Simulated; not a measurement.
```
Ti Al
1.0
     2.91103    0.00000    0.00000
     0.00000    2.91103    0.00000
     0.00000    0.00000    4.16458
Ti Al
1 1
Direct
  0.00000 0.00000 0.00000
  0.50000 0.50000 0.50000
```

Space group P4/mmm; computed pressure about −10 GPa in this cell.

Theory: Kohn-Sham DFT of a periodic cell, r2SCAN0, built-in PAW.

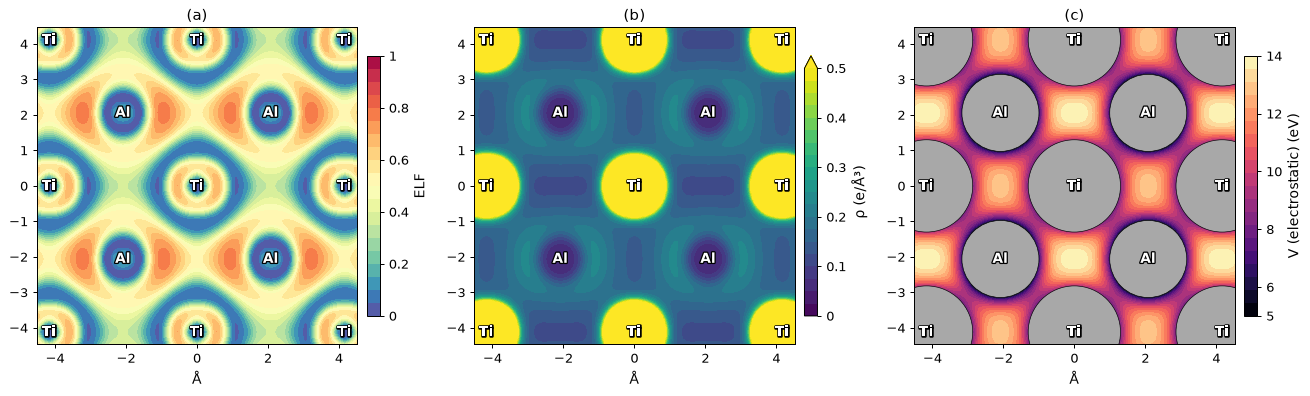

TiAl. (a) electron localisation function; (b) valence pseudo-density; (c) electrostatic potential energy of an electron on the (11̄0) plane of the conventional cell. Grey discs cover the atomic cores in the potential map.

The density is the valence pseudo-density of a PAW calculation; it isn't the true density close to the nuclei.

Read the bonding off the picture.

Answer.
- Atoms in the plane: Ti and Al.
- Ti–Al (2.93 Å): the density is about 0.18 e/Å³ at the midpoint; the ELF is about 0.40 at the midpoint.
- Between the atoms the lowest density in this plane is 0.12 e/Å³.
- The features right at Ti lie inside the PAW spheres, where the map follows smoothed inner orbitals and isn't to be read closely.
- Outside the cores the potential energy rises away from the atoms and is highest about 2.1 Å from the nearest atoms; its zero is arbitrary.

Timing: the r2SCAN0 single point behind this (2 atoms in its input) took 37 s on 2 threads of Arm Neoverse V2. The host was shared with other jobs. The program was a development build.
